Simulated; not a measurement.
**Run report: VPt2, geometry relaxation (part 1 of 2)**

The run: geometry relaxation of VPt2 (Immm, 3 atoms in the cell). Method and program: DFT PBE, scalar-relativistic, plane waves, PAW, spin-polarised.

The structure derives from an entry of the Crystallography Open Database. Figures and captions count atoms from 1; the log counts them from 0 in places.

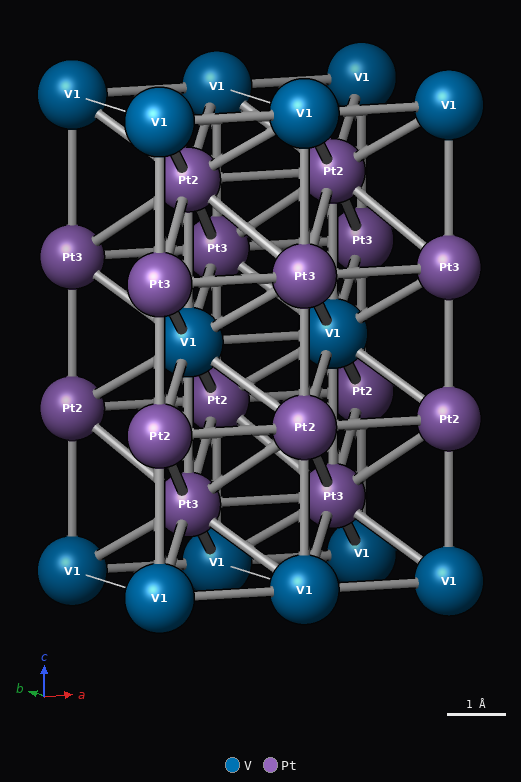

Fig. 1: The starting structure (ball-and-stick view of the cell 2 times as large as that of the calculation, set on its symmetry axes, repeated 2 × 1 × 1, seen slightly off an axis; atoms are numbered from 1 in the order of the input). An atom can appear more than once, as a periodic image.

Input file:
```yaml
crystal:
  lattice:
    - [-1.3649999894, 1.8999999853, 4.161499968]
    - [1.3649999894, -1.8999999853, 4.161499968]
    - [1.3649999894, 1.8999999853, -4.161499968]
  atoms:
    - { symbol: V, position: [0.0, 0.0, 0.0], spin: 0.05 }
    - { symbol: Pt, position: [0.341, 0.341, 0.0] }
    - { symbol: Pt, position: [0.659, 0.659, 0.0] }
basis:
  ecutwfc: 420
  ecutrho_ratio: 4
kpoints:
  mp_grid: { grid: [16, 16, 16] }
hamiltonian:
  xc: pbe
scf:
  occupations: { method: gaussian, width: 0.05 }
  lower_state_search: "off"
output:
  forces: true
  stress: true
  eigenvalues: true
  populations: true
magnetization:
  spin_polarized: true
relax:
  f_tol: 0.02
  max_steps: 40
  cell: { stress_tol: 0.2, fix: [volume] }
checkpoint:
  read: start.run
  write: ck
  compress: false
  write_wavefunctions: false
  write_every: 100000
```

Machine: 4 threads of Arm Neoverse V1, 24 GiB of memory available, shared host.

Run as:
```bash
dft run input.yaml --threads 4 --pin off --max-ram 9216MiB --backend cpu --events-out ev --progress --plain --runs-dir out
```

What the program printed:
```
Warning: checkpoint.read: spin seed differs: saved f3a81d479894…, current f586ef76afa8…; the loaded state replaces the seed-built initial guess (but the starting_ns of a DFT+U solve that opens without the state's occupation matrices), so the run may converge into the producing seed's basin, or, where the symmetry group that follows from this deck's starting moments and starting_ns does not hold the saved magnetisation, lose that magnetisation at its first build. Where atoms have moved since the state was saved, this difference can also decide whether moments are moved with them. A self-consistent run of this deck without the state starts from its starting moments and, under a DFT+U term, its starting_ns
basis.fft_grid_basis auto: the FFT boxes are laid along the combinations [[1, 0, 1], [0, 1, 1], [0, 0, 1]] of the cell's own vectors, 3.800, 2.730 and 4.774 Å long. The dense box has 27×20×32 points. Along the cell's own vectors, as sized, it would have 32×32×32, 1.90 times as many. Of the 8 symmetry operations that the crystal satisfies within crystal.symmetry.tolerance (time reversal apart; of a slab, those that keep its plane) the dense box along the cell's own vectors carries 8, and the one as laid loses 6 of those. basis.fft_grid_basis: typed keeps the cell's own vectors: state it where this run's energies or levels are differenced outside the engine with another run's, or held beside a run that keeps those vectors.
Engine: dft, aarch64-unknown-linux-gnu
Pseudopotentials: kind: paw
Pseudopotential: V, paw, valence charge 13, recommended cutoff 420 eV (normal), V.paw
Pseudopotential: Pt, paw, valence charge 18, recommended cutoff 420 eV (normal), Pt.paw
Functional definition: PBE
  parameter kappa = 0.804
  parameter beta = 0.06672455060314922
  exchange = pbe_x(kappa = kappa, mu = beta*pi^2/3)
  correlation = pbe_c(beta = beta)
Crystal: 3 atoms, lattice volume = 43.171 Å³
Basis set: ecut = 420 eV, 851 PW (Γ), FFT grids on a1+a3, a2+a3, a3, exchange–correlation on 54×40×64 points (8 copies of the dense FFT grid, shifted against one another)
Bands: 30, of which v1, the nominal top of the filled ones, is band 25 counted from 1 (24 counted from 0)
Symmetry: 8 space group operations
Space group: Immm (ITA 71), of the structure as read, at distance tolerance 3.5e-5 Å
Magnetic group: BNS 71.533 (UNI 631), of the structure as read, at distance tolerance 3.5e-5 Å
k-points: 621 of 4096
Non-local potential: V, projectors of the file, l = 0: 3, l = 1: 2, l = 2: 3, l = 3: 1
Non-local potential: Pt, projectors of the file, l = 0: 3, l = 1: 2, l = 2: 2, l = 3: 1
PAW form: soft (Blöchl's): semilocal exchange-correlation on the pseudo side does not see the compensation charge
PAW one-centre angular grid: V, 590 points (default); XC on 64 Gauss nodes
PAW one-centre angular grid: Pt, 590 points (default); XC on 64 Gauss nodes
Initial density: read from a saved state, or passed on in memory by an earlier SCF of this step, an earlier step, the calling program or the single point that the run made first
Stability of the state it starts from, as read at its close in the collinear treatment: not read negative (Ritz values of 1 − χ₀K, real part plus size of imaginary part, from 0.33 to 0.41, by its mixing steps under the symmetry group of the SCF that read it); its run was given moments
Starting moments: Σ|m| = 0.05 μB on 1 of 3 sites; this step starts from the density that it was given
Initial wavefunctions: pseudopotential atomic-orbital guess
Functional: x = pbe(κ = 0.804, μ = 0.2195149727645171), c = pbe(β = 0.06672455060314922)
iter 1 solved again at ethr=1.94e-8 eV; its pass at ethr=3.10e-3 eV (dr2=9.51e-6 eV) is discarded
SCF iter   1: F=—  HF=-27960.082589 eV  |F-HF|=—  |Δ(HF+E_count)|=         —  Δρ=1.53e-6 (↑1.45e-6 ↓1.53e-6)  dr2=6.82e-9  dr2_m=5.90e-12  M=-0.000 μB ∫|m|=0.000 μB  β_m=0.30  ethr=1.94e-8  ⟨swp⟩=3.1  Hψ=222686  notcnv=0
preconditioner: auto → Kerker (q_TF=auto, 2.786 Å⁻¹)  [metal: Δε(μ)=0.002 eV  Ē_g=5.809 eV  σ=0.050 eV  W_gap=0.03  n_scr=10 (ndim 8)  ℏωp=28.3 eV  f_vac=0.000  D(μ)=2.35/eV (n_scr^D=20)]
spin=Collinear: Kerker preconditioning applied to the charge; magnetization (m = ρ↑ − ρ↓) channel mixes plain (no charge-response kernel on spin).
SCF iter   2: F=-27960.082589 eV  HF=-27960.082589 eV  |F-HF|=2.58e-10  |Δ(HF+E_count)|=  3.75e-10  Δρ=5.45e-7 (↑5.45e-7 ↓4.70e-7)  dr2=4.04e-10  dr2_m=5.09e-12  M=-0.000 μB ∫|m|=0.000 μB  ethr=1.39e-11  ⟨swp⟩=5.0  Hψ=121568  notcnv=0
WARN: the starting moments were not kept: the SCF closed with an absolute magnetisation of 1.4e-5 μB, where they sum to 0.05 μB in size (1 site). That is at most 0.1 of that sum. Measured as dr2_m measures the in/out step, that magnetisation stands 1.3e-10 eV from none, at or under the dr2_threshold of 1.0e-7 eV: it is no larger than a step whose dr2_m would equal this threshold. The system may hold no moment; this SCF shows only that its start led to no more than that. This SCF took its magnetisation from a saved state (the deck's checkpoint.read, a session's seed or a resume), or from the single point or search that the run made first, and not from the starting moments. Where the run's atoms have moved since that state, how it is taken is a key of its own (checkpoint.density_extrapolation: follow_atoms, where typed, takes the whole of its magnetisation to them with its atoms, but for some exceptions; the density_extrapolation keyword of a session's seed is the same key). To be rid of a resumed run's state, run its deck in a fresh run directory. To be rid of the state of a single point that the run made first, give starting moments in the input or, where a deck that gives them still makes one, type scf.lower_state_search: off. To try another start, run it without that state.
SCF 1 converged in 2 iterations: F = -27960.082589 eV  dr2 = 4.04e-10
  greatest PAW one-centre occupation: 1.000 electrons in one spin orbital (limit 2), on the Pt atom at site 2 (counted from 0), in its partial waves of l = 0
relax step   1: F+E_penalty+E_count = -27960.08258910 eV  Δ(F+E_penalty+E_count) = +0.000e0 eV  max|allowed force component| = 4.192e-1 eV/Å  Δτ_max = 0.0000 Å  P = +5.842 GPa  Ω = 43.171 Å³  fix = [volume]  reactions: volume +5.842 GPa  (2 SCF iters, dr2 threshold 1.00e-7 eV, accepted)
Basis set: ecut = 420 eV, 845 PW (Γ), FFT grids on a1+a3, a2+a3, a3, exchange–correlation on 54×40×64 points (8 copies of the dense FFT grid, shifted against one another)
Initial density: handed on by an earlier stage of this run
Initial wavefunctions: those handed on with the density
iter 1 solved again at ethr=1.14e-5 eV; its pass at ethr=3.10e-3 eV (dr2=5.59e-3 eV) is discarded
SCF iter   1: F=—  HF=-27960.079227 eV  |F-HF|=—  |Δ(HF+E_count)|=         —  Δρ=2.34e-3 (↑2.33e-3 ↓2.34e-3)  dr2=6.42e-3  dr2_m=1.22e-7  M=0.000 μB ∫|m|=0.000 μB  β_m=0.30  ethr=1.14e-5  ⟨swp⟩=1.7  Hψ=167781  notcnv=0
preconditioner: auto → Kerker (q_TF=auto, 2.786 Å⁻¹)  [metal: Δε(μ)=0.004 eV  Ē_g=5.812 eV  σ=0.050 eV  W_gap=0.05  n_scr=10 (ndim 8)  ℏωp=28.3 eV  f_vac=0.000  D(μ)=2.34/eV (n_scr^D=20)]
spin=Collinear: Kerker preconditioning applied to the charge; magnetization (m = ρ↑ − ρ↓) channel mixes plain (no charge-response kernel on spin).
SCF iter   2: F=—  HF=-27960.078584 eV  |F-HF|=—  |Δ(HF+E_count)|=   6.43e-4  Δρ=1.59e-3 (↑1.59e-3 ↓1.59e-3)  dr2=2.51e-3  dr2_m=6.82e-8  M=0.000 μB ∫|m|=0.000 μB  β_m=0.40  ethr=1.14e-5  ⟨swp⟩=1.0  Hψ=37322  notcnv=0
SCF iter   3: F=—  HF=-27960.078291 eV  |F-HF|=—  |Δ(HF+E_count)|=   2.94e-4  Δρ=1.03e-3 (↑1.02e-3 ↓1.03e-3)  dr2=1.05e-3  dr2_m=3.05e-8  M=0.000 μB ∫|m|=0.000 μB  β_m=0.66  ethr=5.13e-6  ⟨swp⟩=1.0  Hψ=37260  notcnv=0
SCF iter   4: F=—  HF=-27960.078094 eV  |F-HF|=—  |Δ(HF+E_count)|=   1.97e-4  Δρ=1.30e-4 (↑1.30e-4 ↓1.30e-4)  dr2=2.20e-5  dr2_m=3.27e-10  M=0.000 μB ∫|m|=0.000 μB  β_m=0.75  ethr=2.15e-6  ⟨swp⟩=2.0  Hψ=52219  notcnv=0
SCF iter   5: F=—  HF=-27960.078093 eV  |F-HF|=—  |Δ(HF+E_count)|=   7.89e-7  Δρ=3.86e-5 (↑3.86e-5 ↓3.85e-5)  dr2=3.05e-6  dr2_m=4.13e-11  M=0.000 μB ∫|m|=0.000 μB  β_m=0.87  ethr=4.48e-8  ⟨swp⟩=2.1  Hψ=50375  notcnv=0
SCF iter   6: F=-27960.078093 eV  HF=-27960.078093 eV  |F-HF|=2.57e-8  |Δ(HF+E_count)|=   1.79e-7  Δρ=7.84e-6 (↑7.81e-6 ↓7.84e-6)  dr2=9.34e-8  dr2_m=1.75e-11  M=0.000 μB ∫|m|=0.000 μB  ethr=6.12e-10  ⟨swp⟩=2.8  Hψ=124069  notcnv=0
the starting moments were not kept: the SCF closed with an absolute magnetisation of 2.5e-5 μB, where they sum to 0.05 μB in size (1 site). That is at most 0.1 of that sum. Measured as dr2_m measures the in/out step, that magnetisation stands 4.2e-10 eV from none, at or under the dr2_threshold of 3.0e-7 eV: it is no larger than a step whose dr2_m would equal this threshold.
SCF 2 converged in 6 iterations: F = -27960.078093 eV  dr2 = 9.34e-8
relax step   2: F+E_penalty+E_count = -27960.07809276 eV  Δ(F+E_penalty+E_count) = +4.496e-3 eV  max|allowed force component| = 4.705e-1 eV/Å  Δτ_max = 0.0272 Å  P = +5.649 GPa  Ω = 43.171 Å³  energy of the carried Pulay correction = +7.496e-18 eV  fix = [volume]  (6 SCF iters, dr2 threshold 3.00e-7 eV, rejected (line search))
Basis set: ecut = 420 eV, 843 PW (Γ), FFT grids on a1+a3, a2+a3, a3, exchange–correlation on 54×40×64 points (8 copies of the dense FFT grid, shifted against one another)
iter 1 solved again at ethr=4.75e-6 eV; its pass at ethr=3.10e-3 eV (dr2=2.33e-3 eV) is discarded
SCF iter   1: F=—  HF=-27960.090207 eV  |F-HF|=—  |Δ(HF+E_count)|=         —  Δρ=1.26e-3 (↑1.26e-3 ↓1.26e-3)  dr2=2.08e-3  dr2_m=5.28e-8  M=-0.000 μB ∫|m|=0.000 μB  β_m=0.30  ethr=4.75e-6  ⟨swp⟩=1.9  Hψ=175848  notcnv=0
preconditioner: auto → Kerker (q_TF=auto, 2.786 Å⁻¹)  [metal: Δε(μ)=0.003 eV  Ē_g=5.799 eV  σ=0.050 eV  W_gap=0.03  n_scr=10 (ndim 8)  ℏωp=28.3 eV  f_vac=0.000  D(μ)=2.46/eV (n_scr^D=20)]
spin=Collinear: Kerker preconditioning applied to the charge; magnetization (m = ρ↑ − ρ↓) channel mixes plain (no charge-response kernel on spin).
SCF iter   2: F=—  HF=-27960.089999 eV  |F-HF|=—  |Δ(HF+E_count)|=   2.08e-4  Δρ=8.29e-4 (↑8.26e-4 ↓8.29e-4)  dr2=7.36e-4  dr2_m=2.96e-8  M=-0.000 μB ∫|m|=0.000 μB  β_m=0.37  ethr=4.25e-6  ⟨swp⟩=1.0  Hψ=37314  notcnv=0
SCF iter   3: F=—  HF=-27960.089914 eV  |F-HF|=—  |Δ(HF+E_count)|=   8.48e-5  Δρ=5.53e-4 (↑5.51e-4 ↓5.53e-4)  dr2=3.22e-4  dr2_m=1.44e-8  M=-0.000 μB ∫|m|=0.000 μB  β_m=0.62  ethr=1.50e-6  ⟨swp⟩=1.0  Hψ=37260  notcnv=0
SCF iter   4: F=—  HF=-27960.089848 eV  |F-HF|=—  |Δ(HF+E_count)|=   6.63e-5  Δρ=7.29e-5 (↑7.29e-5 ↓7.26e-5)  dr2=6.90e-6  dr2_m=1.61e-10  M=-0.000 μB ∫|m|=0.000 μB  β_m=0.72  ethr=6.57e-7  ⟨swp⟩=2.0  Hψ=52177  notcnv=0
SCF iter   5: F=—  HF=-27960.089844 eV  |F-HF|=—  |Δ(HF+E_count)|=   3.60e-6  Δρ=2.13e-5 (↑2.12e-5 ↓2.13e-5)  dr2=8.32e-7  dr2_m=1.48e-11  M=-0.000 μB ∫|m|=0.000 μB  β_m=0.86  ethr=1.41e-8  ⟨swp⟩=2.3  Hψ=55664  notcnv=0
SCF iter   6: F=—  HF=-27960.089846 eV  |F-HF|=—  |Δ(HF+E_count)|=   1.27e-6  Δρ=4.20e-6 (↑4.18e-6 ↓4.20e-6)  dr2=2.29e-8  dr2_m=3.71e-12  M=-0.000 μB ∫|m|=0.000 μB  β_m=0.93  ethr=1.70e-9  ⟨swp⟩=1.4  Hψ=38691  notcnv=0
SCF iter   7: F=—  HF=-27960.089846 eV  |F-HF|=—  |Δ(HF+E_count)|=   1.32e-9  Δρ=1.02e-6 (↑1.02e-6 ↓9.71e-7)  dr2=1.83e-9  dr2_m=1.65e-12  M=-0.000 μB ∫|m|=0.000 μB  β_m=0.88  ethr=4.68e-11  ⟨swp⟩=2.1  Hψ=55350  notcnv=0
SCF iter   8: F=-27960.089846 eV  HF=-27960.089846 eV  |F-HF|=1.53e-10  |Δ(HF+E_count)|=  3.27e-10  Δρ=3.36e-7 (↑2.75e-7 ↓3.36e-7)  dr2=2.20e-10  dr2_m=1.28e-12  M=-0.000 μB ∫|m|=0.000 μB  ethr=1.00e-12  ⟨swp⟩=4.0  Hψ=109075  notcnv=0
the starting moments were not kept: the SCF closed with an absolute magnetisation of 7.5e-6 μB, where they sum to 0.05 μB in size (1 site). That is at most 0.1 of that sum. Measured as dr2_m measures the in/out step, that magnetisation stands 3.4e-11 eV from none, at or under the dr2_threshold of 4.8e-10 eV: it is no larger than a step whose dr2_m would equal this threshold.
SCF 3 converged in 8 iterations: F = -27960.089846 eV  dr2 = 2.20e-10
relax step   3: F+E_penalty+E_count = -27960.08984568 eV  Δ(F+E_penalty+E_count) = -7.257e-3 eV  max|allowed force component| = 2.028e-2 eV/Å  Δτ_max = 0.0138 Å  P = +5.629 GPa  Ω = 43.171 Å³  energy of the carried Pulay correction = -3.748e-18 eV  fix = [volume]  reactions: volume +5.629 GPa  (8 SCF iters, accepted)
iter 1 solved again at ethr=1.89e-8 eV; its pass at ethr=3.10e-3 eV (dr2=9.26e-6 eV) is discarded
```
